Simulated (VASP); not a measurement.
# Vibrational modes of GeS

GeS in the orthorhombic space group Pnma. The arrows show how the atoms move in three of the vibrations at the zone centre; half a period later all arrows turn round. Modes computed with PBEsol in VASP (2 × 6 × 6 k-points), at the computed lattice constants.

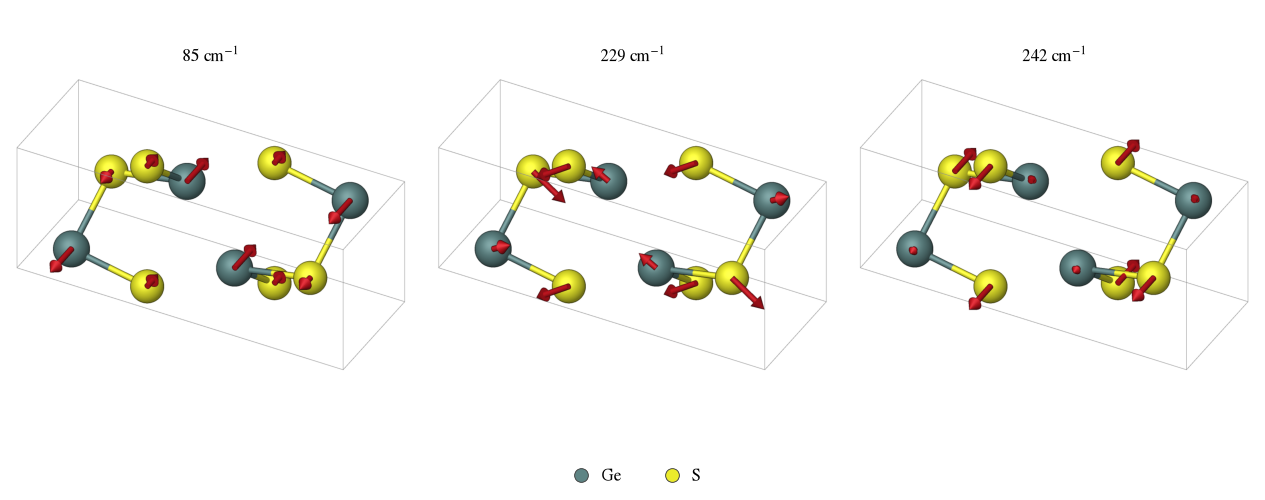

- The mode at 85 cm⁻¹: Ge has 90 % of the kinetic energy.
- The mode at 229 cm⁻¹: S has 63 % of the kinetic energy.
- The mode at 242 cm⁻¹: S has 91 % of the kinetic energy.

Measured cost: 3.4 min on 8 MPI ranks of Intel Xeon 6975P-C (Granite Rapids), shared host (VASP, finite displacements, PBEsol, GeS, 8 atoms, k-mesh 2×6×6, cutoff 450 eV).
